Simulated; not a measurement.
**Collinear magnetic orders of EuMg**

A self-consistent run ends on one state, which hangs on the start. Several orders of EuMg are therefore started and their energies compared.

Program: an electronic-structure code. Level of theory: PBEsol with U = 6 eV on Eu f; plane-wave spin-polarised DFT, collinear, default PAW files, self-consistent single point. Results are calculated unless marked as measured.

## 1. The starting structure

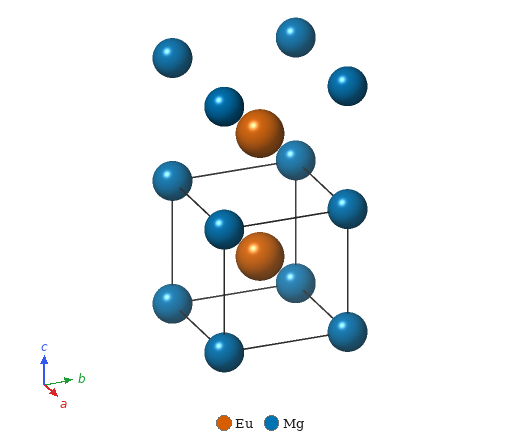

The cell as given, from a free direction (europium orange, magnesium blue). 1×1×2 cells are drawn. Some periodic images of atoms are drawn too.

Coordinates:

```cif
data_structure
_symmetry_space_group_name_H-M 'P 1'
_symmetry_Int_Tables_number 1
_cell_length_a 4.0413
_cell_length_b 4.0413
_cell_length_c 4.0413
_cell_angle_alpha 90.000
_cell_angle_beta 90.000
_cell_angle_gamma 90.000
_cell_volume 66.00
loop_
_atom_site_label
_atom_site_type_symbol
_atom_site_fract_x
_atom_site_fract_y
_atom_site_fract_z
_atom_site_occupancy
Eu1 Eu 0.50000 0.50000 0.50000 1
Mg2 Mg 0.00000 0.00000 0.00000 1
```

## 2. Run 1 (ferro +)

The first start has every moment pointing the same way.

input.yaml

```yaml
crystal:
  lattice:
    - [4.04133276, 0.0, 0.0]
    - [0.0, 4.04133276, 0.0]
    - [0.0, 0.0, 4.04133276]
  atoms:
    - { symbol: Eu, position: [0.5, 0.5, 0.5], spin: 7.0 }
    - { symbol: Mg, position: [0.0, 0.0, 0.0] }
magnetization:
  spin_polarized: true
kpoints:
  mp_grid: { grid: [10, 10, 10] }
hamiltonian:
  xc: pbesol
  hubbard:
    sites: [{ species: Eu, l: f, u_eff: 6.0 }]
    projectors: ortho-atomic
scf:
  occupations: { method: fermi_dirac, width: 0.1 }
  lower_state_search: "off"
checkpoint:
  write: ground.run
  compress: false
  write_wavefunctions: false
  write_every: 100000
```

The run is started by

```sh
$ dft run input.yaml --threads 4 --pin off --max-ram 8192MiB --backend cpu --events-out ev --progress --plain --runs-dir out
```

Numbers of over 12 decimals in the logs are rounded to 6 here.

What it wrote:

```text
Engine: dft, aarch64-unknown-linux-gnu
Pseudopotentials: kind: paw
Pseudopotential: Eu, paw, valence charge 17, recommended cutoff 420 eV (normal), Eu.paw
Pseudopotential: Mg, paw, valence charge 10, recommended cutoff 420 eV (normal), Mg.paw
Functional definition: PBEsol
  exchange = pbesol_x
  correlation = pbesol_c
Crystal: 2 atoms, lattice volume = 66.005 Å³
Basis set: ecut = 420 eV, 1309 PW (Γ)
Bands: 21, of which v1, the nominal top of the filled ones, is band 14 counted from 1 (13 counted from 0)
Symmetry: 48 space group operations
Space group: Pm-3m (ITA 221), of the structure as read, at distance tolerance 4.0e-5 Å
Magnetic group: BNS 221.92 (UNI 1594), of the structure as read, at distance tolerance 4.0e-5 Å
k-points: 56 of 1000
Non-local potential: Eu, projectors of the file, l = 0: 3, l = 1: 2, l = 2: 2, l = 3: 3
Non-local potential: Mg, projectors of the file, l = 0: 3, l = 1: 2, l = 2: 1
PAW form: soft (Blöchl's): semilocal exchange-correlation on the pseudo side does not see the compensation charge
PAW frozen core: Eu, regenerated for the run's functional, and the local potential with it (the file was generated under x = pbe(κ = 0.804, μ = 0.219515), c = pbe(β = 0.066725))
PAW frozen core: Mg, regenerated for the run's functional, and the local potential with it (the file was generated under x = pbe(κ = 0.804, μ = 0.219515), c = pbe(β = 0.066725))
PAW one-centre angular grid: Eu, 590 points (default); XC on 64 Gauss nodes
PAW one-centre angular grid: Mg, 110 points (default); XC on 64 Gauss nodes
Initial density: superposition of atomic densities (chi_scale 0.1, normalization cell)
Starting moments: Σ|m| = 7 μB on 1 of 2 sites
Initial wavefunctions: pseudopotential atomic-orbital guess
Functional: x = pbesol(κ = 0.804, μ = 0.123457), c = pbesol(β = 0.046)
SCF iter   1: F=—  HF=-10574.963373 eV  |F-HF|=—  |Δ(HF+E_count)|=         —  Δρ=2.55e-1 (↑2.55e-1 ↓1.90e-1)  dr2=3.43e0  dr2_m=2.99e1  M=8.122 μB ∫|m|=8.122 μB  β_m=1.00  ethr=3.10e-3  ⟨swp⟩=5.4  Hψ=9709  notcnv=0
preconditioner: auto → Kerker (q_TF=auto, 2.351 Å⁻¹)  [metal: Δε(μ)=0.009 eV  Ē_g=6.626 eV  σ=0.100 eV  W_gap=0.02  n_scr=18 (ndim 8)  ℏωp=15.2 eV  f_vac=0.000  D(μ)=2.09/eV (n_scr^D=18)]
spin=Collinear: Kerker preconditioning applied to the charge; magnetization (m = ρ↑ − ρ↓) channel mixes plain (no charge-response kernel on spin).
SCF iter   2: F=—  HF=-10567.858750 eV  |F-HF|=—  |Δ(HF+E_count)|=    7.10e0  Δρ=4.62e-2 (↑4.62e-2 ↓1.82e-2)  dr2=8.87e-1  dr2_m=5.74e-1  M=7.878 μB ∫|m|=7.878 μB  β_m=1.00  ethr=3.10e-3  ⟨swp⟩=3.2  Hψ=6044  notcnv=0  defer=195
SCF iter   3: F=—  HF=-10571.308832 eV  |F-HF|=—  |Δ(HF+E_count)|=    3.45e0  Δρ=9.91e-3 (↑9.91e-3 ↓4.93e-3)  dr2=1.94e-1  dr2_m=9.21e-3  M=7.649 μB ∫|m|=7.649 μB  β_m=1.00  ethr=3.10e-3  ⟨swp⟩=3.5  Hψ=6260  notcnv=0  defer=168
SCF iter   4: F=—  HF=-10573.029066 eV  |F-HF|=—  |Δ(HF+E_count)|=    1.72e0  Δρ=1.12e-2 (↑1.12e-2 ↓2.39e-3)  dr2=6.00e-2  dr2_m=1.66e-2  M=7.474 μB ∫|m|=7.474 μB  β_m=0.30  ethr=7.19e-4  ⟨swp⟩=3.7  Hψ=5964  notcnv=0  defer=183
SCF iter   5: F=—  HF=-10575.064551 eV  |F-HF|=—  |Δ(HF+E_count)|=    2.04e0  Δρ=4.21e-3 (↑1.53e-3 ↓4.21e-3)  dr2=4.14e-3  dr2_m=3.95e-3  M=7.448 μB ∫|m|=7.448 μB  β_m=1.00  ethr=2.22e-4  ⟨swp⟩=2.5  Hψ=4307  notcnv=0  defer=182
SCF iter   6: F=—  HF=-10575.780570 eV  |F-HF|=—  |Δ(HF+E_count)|=   7.16e-1  Δρ=2.79e-3 (↑2.79e-3 ↓1.96e-3)  dr2=8.25e-4  dr2_m=2.81e-3  M=7.370 μB ∫|m|=7.370 μB  β_m=0.30  ethr=1.53e-5  ⟨swp⟩=2.9  Hψ=4377  notcnv=0  defer=182
SCF iter   7: F=—  HF=-10576.133260 eV  |F-HF|=—  |Δ(HF+E_count)|=   3.53e-1  Δρ=2.99e-3 (↑2.99e-3 ↓1.99e-3)  dr2=9.77e-4  dr2_m=3.69e-3  M=7.354 μB ∫|m|=7.354 μB  β_m=0.30  ethr=3.06e-6  ⟨swp⟩=2.5  Hψ=4771  notcnv=0  defer=185
Mixer restart at iter 7: flushing history
spin-set hold released at iteration 7 (site moments contracting): the magnetisation degrees of freedom join the quasi-Newton model from the next iteration; the mixer history was flushed
SCF iter   8: F=—  HF=-10576.267836 eV  |F-HF|=—  |Δ(HF+E_count)|=   1.35e-1  Δρ=2.00e-3 (↑1.58e-3 ↓2.00e-3)  dr2=1.22e-4  dr2_m=1.91e-3  M=7.346 μB ∫|m|=7.346 μB  β_m=0.65  ethr=3.06e-6  ⟨swp⟩=2.1  Hψ=3351  notcnv=0  defer=184
SCF iter   9: F=—  HF=-10576.404430 eV  |F-HF|=—  |Δ(HF+E_count)|=   1.37e-1  Δρ=3.39e-3 (↑3.39e-3 ↓5.40e-4)  dr2=4.30e-3  dr2_m=2.29e-3  M=7.307 μB ∫|m|=7.307 μB  β_m=0.51  ethr=4.52e-7  ⟨swp⟩=3.3  Hψ=5480  notcnv=0  defer=184
SCF iter  10: F=—  HF=-10576.401540 eV  |F-HF|=—  |Δ(HF+E_count)|=   2.89e-3  Δρ=6.79e-4 (↑6.79e-4 ↓5.81e-4)  dr2=8.22e-6  dr2_m=2.39e-4  M=7.312 μB ∫|m|=7.312 μB  β_m=0.76  ethr=4.52e-7  ⟨swp⟩=2.9  Hψ=4474  notcnv=0  defer=183
SCF iter  11: F=—  HF=-10576.401755 eV  |F-HF|=—  |Δ(HF+E_count)|=   2.15e-4  Δρ=2.01e-4 (↑2.01e-4 ↓1.43e-4)  dr2=3.36e-6  dr2_m=1.75e-5  M=7.304 μB ∫|m|=7.304 μB  β_m=0.88  ethr=3.04e-8  ⟨swp⟩=2.2  Hψ=3636  notcnv=0  defer=184
SCF iter  12: F=—  HF=-10576.401780 eV  |F-HF|=—  |Δ(HF+E_count)|=   2.51e-5  Δρ=2.76e-5 (↑2.75e-5 ↓2.76e-5)  dr2=2.70e-7  dr2_m=4.11e-7  M=7.299 μB ∫|m|=7.299 μB  β_m=0.94  ethr=1.24e-8  ⟨swp⟩=2.1  Hψ=3364  notcnv=0  defer=184
iter 13 met the thresholds in force, and the SCF goes on: an eigenvalue changes by 0.83 meV, over its tolerance of 0.50 meV (output.eigenvalues, Limitations)
SCF iter  13: F=-10576.401783 eV  HF=-10576.401783 eV  |F-HF|=4.90e-8  |Δ(HF+E_count)|=   2.92e-6  Δρ=6.31e-6 (↑6.19e-6 ↓6.31e-6)  dr2=3.93e-8  dr2_m=1.69e-8  M=7.297 μB ∫|m|=7.297 μB  β_m=0.97  ethr=3.70e-10  ⟨swp⟩=9.1  Hψ=11519  notcnv=0
SCF iter  14: F=-10576.401783 eV  HF=-10576.401783 eV  |F-HF|=3.77e-9  |Δ(HF+E_count)|=   1.16e-7  Δρ=1.58e-6 (↑1.58e-6 ↓1.21e-6)  dr2=3.95e-9  dr2_m=2.16e-10  M=7.296 μB ∫|m|=7.296 μB  ethr=1.46e-10  ⟨swp⟩=1.2  Hψ=6600  notcnv=0
SCF 1 converged in 14 iterations: F = -10576.401783 eV  dr2 = 3.95e-9
  greatest PAW one-centre occupation: 1.001 electrons in one spin orbital (limit 2), on the Eu atom at site 0 (counted from 0), in its partial waves of l = 0
SCF converged after 14 iterations
an eigenvalue changed by more than its tolerance at an iteration that met the thresholds in force, so the SCF went on 1 time: the last check found none over its tolerance
Magnetization: 7.2965 μB (17.1482 up, 9.8518 down)
Absolute magnetization: 7.2972 μB (∫|ρ↑−ρ↓|, with the PAW one-centre terms)
Spin contamination: 0.0136 ħ² per cell (⟨S²⟩ above its minimum at these occupations)
Per-site moments (μB) at R_I (Å): [(7.017081, 1.443707), (0.045855, 1.443707)]
Free energy (F): -10576.401783 eV
Harris-Foulkes:  -10576.401783 eV  (|F-HF|=3.77e-9)
Internal energy: -10576.344291 eV  (E = F + TS)
E sigma→0 (E₀):  -10576.373037 eV
Entropy (-TS):   -0.057492 eV (-28.746 meV/atom)
Fermi energy:    7.449452 eV
--- Per-component energies (eV) ---
  E_band       = -415.737515
  E_kinetic    = 422.642610
  E_local      = -3802.917807  (includes V_loc(G=0)·N_el)
  E_nonlocal   = 582.075441
  E_hartree    = 1448.133509
  E_xc         = -201.256145
  E_vxc        = -235.198386  (∫ρ·V_xc dr)
  E_hubbard    = 0.125598  (on-site DFT+U / exact-exchange correction)
  E_vhub       = -20.633662  (the Hubbard potential's part of the band-sum identity)
  E_paw        = -6573.731297  (= ΣΔE_a)
  E_vpaw       = -257.974205  (= ΣTr[D̂ρ^β])
  E_aug_tail   = -0.000001  (compensation charges beyond the density's cutoff)
  E_ewald      = -2452.061893
  E_core_change = 0.645693  (= ΣΔE_core)
  E_smearing   = -0.057492  (= −TS)
  E_closure    = 0.000000  (closes the sum)
  Σ components = -10576.401783   (vs F -10576.401783, Δ=0.00e0)
Occupation matrices written to <dir>
```

The job ended after 4.4 s (4 threads of Arm Neoverse V1, shared host; peak memory 0.44 GiB).

Site moment by atom:

```csv
atom,site moment (μB)
Eu1,7.02
Mg2,0.05
```

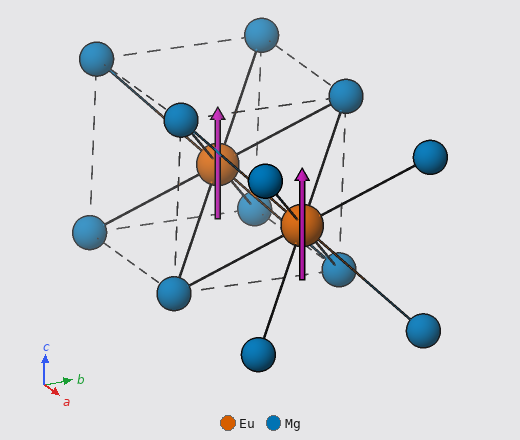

Site moment as arrows, the longest 7.02 μB. Up and down stand for the sign. Arrows give size and sign along the axis of quantisation, drawn up and down the page. 2×1×1 cells are drawn. Some periodic images of atoms are drawn too.

The run ends ferromagnetic, with moments up to 7.02 μB.

## 3. Order 2, typed as antiferro q=(1/2,1/2,1/2) +−

Wavevectors q are in fractions of the reciprocal vectors of the first cell as typed.

Now an order with opposed moments, at the same cutoff and smearing.

The cell is doubled to 4 atoms to hold this order.

input.yaml, the sections that differ from step 2:

```yaml
crystal:
  lattice:
    - [8.08266552, 0.0, 0.0]
    - [4.04133276, 4.04133276, 0.0]
    - [4.04133276, 0.0, 4.04133276]
  atoms:
    - { symbol: Eu, position: [0.75, 0.5, 0.5], spin: 7.0 }
    - { symbol: Eu, position: [0.25, 0.5, 0.5], spin: -7.0 }
    - { symbol: Mg, position: [0.0, 0.0, 0.0] }
    - { symbol: Mg, position: [0.5, 0.0, 0.0] }
kpoints:
  mp_grid: { grid: [5, 10, 10] }
output:
  write_density: true
  write_potential: true
  elf: true
  volumetric_format: npy
# magnetization, hamiltonian, scf, checkpoint: as in step 2
```

What it wrote:

```text
[...]
Crystal: 4 atoms, lattice volume = 132.009 Å³
Basis set: ecut = 420 eV, 2637 PW (Γ)
Bands: 41, of which v1, the nominal top of the filled ones, is band 27 counted from 1 (26 counted from 0)
Symmetry: 48 space group operations
[...]
k-points: 28 of 500
[...]
Starting moments: Σ|m| = 14 μB on 2 of 4 sites
Starting magnetic order: antiferromagnet; a translation exchanges its spin sublattices: spin-degenerate at every k-point
[...]
SCF iter   1: F=—  HF=-21149.863187 eV  |F-HF|=—  |Δ(HF+E_count)|=         —  Δρ=2.25e-1 (↑2.25e-1 ↓2.25e-1)  dr2=6.53e0  dr2_m=5.99e1  M=0.000 μB ∫|m|=14.940 μB  β_m=1.00  ethr=3.10e-3  ⟨swp⟩=6.0  Hψ=4433  notcnv=0
[...]
SCF iter  11: F=—  HF=-21152.766553 eV  |F-HF|=—  |Δ(HF+E_count)|=   3.05e-2  Δρ=1.80e-4 (↑1.80e-4 ↓1.80e-4)  dr2=6.51e-7  dr2_m=3.91e-5  M=0.000 μB ∫|m|=14.291 μB  β_m=0.30  ethr=1.11e-7  ⟨swp⟩=3.0  Hψ=1745  notcnv=0  defer=74
[...]
spin-set hold released at iteration 11 (settled: charge residual and site-moment steps within their bounds): the magnetisation degrees of freedom join the quasi-Newton model from the next iteration; the mixer history was flushed
SCF iter  12: F=—  HF=-21152.780182 eV  |F-HF|=—  |Δ(HF+E_count)|=   1.36e-2  Δρ=2.03e-4 (↑2.03e-4 ↓2.03e-4)  dr2=7.03e-6  dr2_m=4.83e-5  M=0.000 μB ∫|m|=14.291 μB  β_m=0.65  ethr=1.20e-9  ⟨swp⟩=3.9  Hψ=2329  notcnv=0  defer=74
[...]
SCF iter  17: F=-21152.794008 eV  HF=-21152.794008 eV  |F-HF|=1.82e-10  |Δ(HF+E_count)|=   2.18e-8  Δρ=7.57e-7 (↑7.57e-7 ↓7.57e-7)  dr2=1.83e-10  dr2_m=6.63e-10  M=0.000 μB ∫|m|=14.289 μB  ethr=2.17e-11  ⟨swp⟩=1.7  Hψ=3004  notcnv=0
SCF 1 converged in 17 iterations: F = -21152.794008 eV  dr2 = 1.83e-10
[...]
SCF converged after 17 iterations
[...]
Magnetization: 0.0000 μB (27.0000 up, 27.0000 down)
Absolute magnetization: 14.2889 μB (∫|ρ↑−ρ↓|, with the PAW one-centre terms)
[...]
Per-site moments (μB) at R_I (Å): [(6.995762, 1.443707), (-6.995762, 1.443707), (-8.044709308857844e-16, 1.443707), (8.044709308857836e-16, 1.443707)]
Free energy (F): -21152.794008 eV
[...]
Internal energy: -21152.699566 eV  (E = F + TS)
E sigma→0 (E₀):  -21152.746787 eV
Entropy (-TS):   -0.094443 eV (-23.611 meV/atom)
Fermi energy:    7.451052 eV
[...]
--- Band table (eV; the first three rows and the last of 56) ---
  k-point 0 ↑: bands = [... 23 lower, 5.2929, 6.6734, 6.6734, 6.6734, 7.9717, 7.9717, 8.5453, 11.1364, ... 10 higher]
  k-point 1 ↑: bands = [... 23 lower, 5.2899, 6.4036, 6.7578, 6.7578, 7.9128, 8.0354, 8.9777, 10.4714, ... 10 higher]
  k-point 2 ↑: bands = [... 23 lower, 5.2821, 5.9413, 6.9917, 6.9917, 7.5848, 8.2155, 9.3741, 9.9236, ... 10 higher]
  k-point 27 ↓: bands = [... 23 lower, 5.2742, 5.2913, 7.3622, 7.4503, 7.6518, 8.0765, 8.8757, 9.2723, ... 10 higher]
Occupation matrices written to <dir>
```

Wall time 5.6 s (4 threads); peak memory 0.67 GiB.

Site moment by atom:

```csv
atom,site moment (μB)
Eu1,7.00
Eu2,-7.00
Mg3,0.00
Mg4,0.00
```

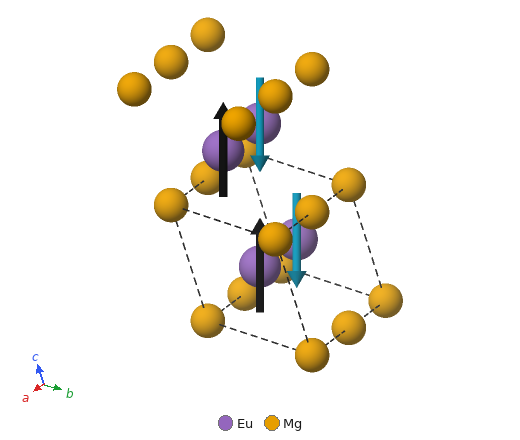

Site moment as arrows, the longest 7.00 μB. Up and down stand for the sign. Arrows give size and sign along the axis of quantisation, drawn up and down the page. The two directions have two colours. 1×1×2 cells are drawn. Some periodic images of atoms are drawn too.

The run ends antiferromagnetic, with moments up to 7.00 μB, 2.39 meV an atom above the first run in free energy.

[end of part 1 of 2]

[Logs and program files are shortened in this print: banners, set-up blocks, solver, clock and traceback lines can be left out without a mark of their own.]

[Logs are printed without paths, hosts, clocks, repeated set-up lines and the standing remarks that a program may print on its own settings, such as how far it seeks lower states.]

[Hosts, paths, dates, database ids (printed as entryN), source tags and the programs' standing remarks are cut or masked in the printed files.]

[Where a cell is said to come from a database of computed structures, the database is the Materials Project.]
